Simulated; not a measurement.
## Run report: Cd, single-point calculation

- system: Cd (P6₃/mmc, 2 atoms in the cell)
- method: DFT PBE, scalar-relativistic, plane waves, PAW, no spin polarisation

The structure derives from an entry of the Crystallography Open Database. It belongs to a series of runs on one base structure; here: input drawn at random. Figures and captions count atoms from 1; the log counts them from 0 in places.

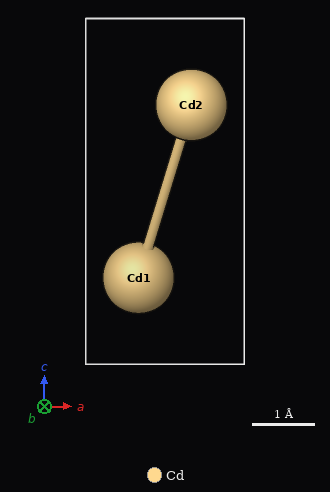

Figure 1. The structure as given in the input (ball-and-stick view of the cell of the calculation, along the b axis; atoms are numbered from 1 in the order of the input). Near neighbours in the crystal (not all of them lie inside the picture): Cd has 12 Cd at 2.98 to 3.29 Å.

## Summary

| quantity | value |
| --- | --- |
| outcome | converged |
| space group (tolerance 0.01 Å) | P6₃/mmc (194) |
| electrons treated | 40 |
| free energy | −16508.8603 eV |
| Fermi energy | 15.009 eV |
| pressure | 3.93 GPa |
| largest force (length of the vector) | under 0.001 eV/Å |
| hardware | 1 thread of an Arm (aarch64) CPU, shared host |
| wall time | 2.8 s |
| peak memory | 0.33 GiB |

## The input
```yaml
crystal:
  lattice:
    - [2.9788725081, 0.0, 0.0]
    - [-1.489436254, 2.5797792666, 0.0]
    - [0.0, 0.0, 5.61765]
  atoms:
    - { symbol: Cd, position: [0.3333333333, 0.6666666667, 0.25] }
    - { symbol: Cd, position: [0.6666666667, 0.3333333333, 0.75] }
basis:
  ecutwfc: 420
  ecutrho_ratio: 8
  xc_grid: 2
kpoints:
  mp_grid: { grid: [6, 6, 4] }
hamiltonian:
  xc: pbe
scf:
  occupations: { method: gaussian, width: 0.1 }
  mixing: { algorithm: broyden, preconditioner: kerker }
  initial_density: { chi_scale: 0, normalization: atom }
  max_iter: 65
output:
  forces: true
  stress: true
  eigenvalues: false
```

Run as:
```bash
dft run input.yaml --threads 1 --pin off --max-ram 1331MiB --backend cpu --events-out ev --progress --plain --runs-dir out
```

## Output
```
settings of this run that can trade accuracy for cost: output.eigenvalues: false. Do not mix this run's numbers with those of runs without the same settings; the input reference describes each key
Engine: dft, aarch64-unknown-linux-gnu
Pseudopotentials: kind: paw
Pseudopotential: Cd, paw, valence charge 20, recommended cutoff 420 eV (normal), Cd.paw
Functional definition: PBE
  parameter kappa = 0.804
  parameter beta = 0.06672455060314922
  exchange = pbe_x(kappa = kappa, mu = beta*pi^2/3)
  correlation = pbe_c(beta = beta)
Crystal: 2 atoms, lattice volume = 43.171 Å³
Basis set: ecut = 420 eV, 835 PW (Γ), exchange–correlation on 60×60×108 points (8 copies of the dense FFT grid, shifted against one another)
Bands: 24, of which v1, the nominal top of the filled ones, is band 20 counted from 1 (19 counted from 0)
Symmetry: 24 space group operations
Space group: P63/mmc (ITA 194), of the structure as read, at distance tolerance 3.5e-5 Å
k-points: 21 of 144
Non-local potential: Cd, projectors of the file, l = 0: 3, l = 1: 2, l = 2: 2, l = 3: 1
PAW form: soft (Blöchl's): semilocal exchange-correlation on the pseudo side does not see the compensation charge
PAW one-centre angular grid: Cd, 590 points (default); XC on 64 Gauss nodes
Initial density: superposition of atomic densities (neutral atoms: chi_scale 0, normalization atom)
Initial wavefunctions: pseudopotential atomic-orbital guess
Functional: x = pbe(κ = 0.804, μ = 0.2195149727645171), c = pbe(β = 0.06672455060314922)
SCF iter   1: F=—  HF=-16508.964255 eV  |F-HF|=—  |Δ(HF+E_count)|=         —  Δρ=2.80e-2  dr2=4.11e-1  ethr=3.10e-3  ⟨swp⟩=5.2  Hψ=1893  notcnv=0
SCF iter   2: F=—  HF=-16508.882440 eV  |F-HF|=—  |Δ(HF+E_count)|=   8.18e-2  Δρ=1.49e-2  dr2=1.16e-1  ethr=1.03e-3  ⟨swp⟩=2.0  Hψ=756  notcnv=0  defer=2  κ⁻¹=1.0e0(r=1)
SCF iter   3: F=—  HF=-16508.858557 eV  |F-HF|=—  |Δ(HF+E_count)|=   2.39e-2  Δρ=6.99e-3  dr2=1.40e-2  ethr=2.90e-4  ⟨swp⟩=2.0  Hψ=807  notcnv=0  defer=2  κ⁻¹=2.3e-2(r=2)
SCF iter   4: F=—  HF=-16508.860197 eV  |F-HF|=—  |Δ(HF+E_count)|=   1.64e-3  Δρ=1.14e-3  dr2=2.43e-4  ethr=3.50e-5  ⟨swp⟩=2.2  Hψ=1025  notcnv=0  defer=2  κ⁻¹=1.8e-4(r=3)
SCF iter   5: F=—  HF=-16508.860329 eV  |F-HF|=—  |Δ(HF+E_count)|=   1.32e-4  Δρ=5.04e-4  dr2=7.72e-5  ethr=6.07e-7  ⟨swp⟩=2.0  Hψ=883  notcnv=0  defer=2  κ⁻¹=1.2e-5(r=4)
SCF iter   6: F=—  HF=-16508.860307 eV  |F-HF|=—  |Δ(HF+E_count)|=   2.17e-5  Δρ=2.86e-4  dr2=2.17e-5  ethr=1.93e-7  ⟨swp⟩=2.0  Hψ=883  notcnv=0  defer=2  κ⁻¹=6.7e-6(r=5)
SCF iter   7: F=—  HF=-16508.860303 eV  |F-HF|=—  |Δ(HF+E_count)|=   3.80e-6  Δρ=8.74e-5  dr2=1.48e-6  ethr=5.43e-8  ⟨swp⟩=2.0  Hψ=748  notcnv=0  defer=2  κ⁻¹=1.2e-7(r=6)
SCF iter   8: F=—  HF=-16508.860307 eV  |F-HF|=—  |Δ(HF+E_count)|=   3.54e-6  Δρ=5.62e-5  dr2=9.17e-7  ethr=3.69e-9  ⟨swp⟩=2.0  Hψ=925  notcnv=0  defer=2  κ⁻¹=7.5e-9(r=7)
SCF iter   9: F=-16508.860307 eV  HF=-16508.860307 eV  |F-HF|=5.76e-8  |Δ(HF+E_count)|=   5.05e-7  Δρ=8.02e-6  dr2=1.51e-8  ethr=2.50e-10  ⟨swp⟩=2.1  Hψ=1940  notcnv=0
SCF 1 converged in 9 iterations: F = -16508.860307 eV  dr2 = 1.51e-8
  greatest PAW one-centre occupation: 1.000 electrons in one spin orbital (limit 2), on the Cd atom at site 1 (counted from 0), in its partial waves of l = 0
SCF converged after 9 iterations
Stability not checked: this state was not tested for a lower state beside it, because the mixer in use, unlike msr1, does not test its closes by its own steps (another_mixer; see scf.mixing.algorithm and scf.lower_state_search)
Free energy (F): -16508.860307 eV
Harris-Foulkes:  -16508.860307 eV  (|F-HF|=5.76e-8)
Internal energy: -16508.856973 eV  (E = F + TS)
E sigma→0 (E₀):  -16508.858640 eV
Entropy (-TS):   -0.003334 eV (-1.667 meV/atom)
Fermi energy:    15.009085 eV
--- Per-component energies (eV) ---
  E_band       = -788.380568
  E_kinetic    = 1010.405512
  E_local      = -5878.330271  (includes V_loc(G=0)·N_el)
  E_nonlocal   = 63.885027
  E_hartree    = 2768.430394
  E_xc         = -354.830772
  E_vxc        = -445.135951  (∫ρ·V_xc dr)
  E_paw        = -8163.787542  (= ΣΔE_a)
  E_vpaw       = -1076.059148  (= ΣTr[D̂ρ^β])
  E_aug_tail   = 0.000001  (compensation charges beyond the density's cutoff)
  E_ewald      = -5954.629322
  E_smearing   = -0.003334  (= −TS)
  E_closure    = -0.000000  (closes the sum)
  Σ components = -16508.860307   (vs F -16508.860307, Δ=0.00e0)
--- Forces (eV/Å), atoms counted from 1 ---
  atom   1  Cd    -0.00000000    -0.00000000     0.00000000
  atom   2  Cd     0.00000000     0.00000000    -0.00000000
  max |Σ_I F_I| component: 2.78e-17 eV/Å
--- Stress (GPa, compression-positive) ---
        4.147174       0.000000       0.000000
        0.000000       4.147174       0.000000
        0.000000       0.000000       3.483464
  P = ⅓ Tr σ = 3.9259 GPa (39.259 kbar)
settings of this run that can trade accuracy for cost: output.eigenvalues: false. Do not mix this run's numbers with those of runs without the same settings; the input reference describes each key
```
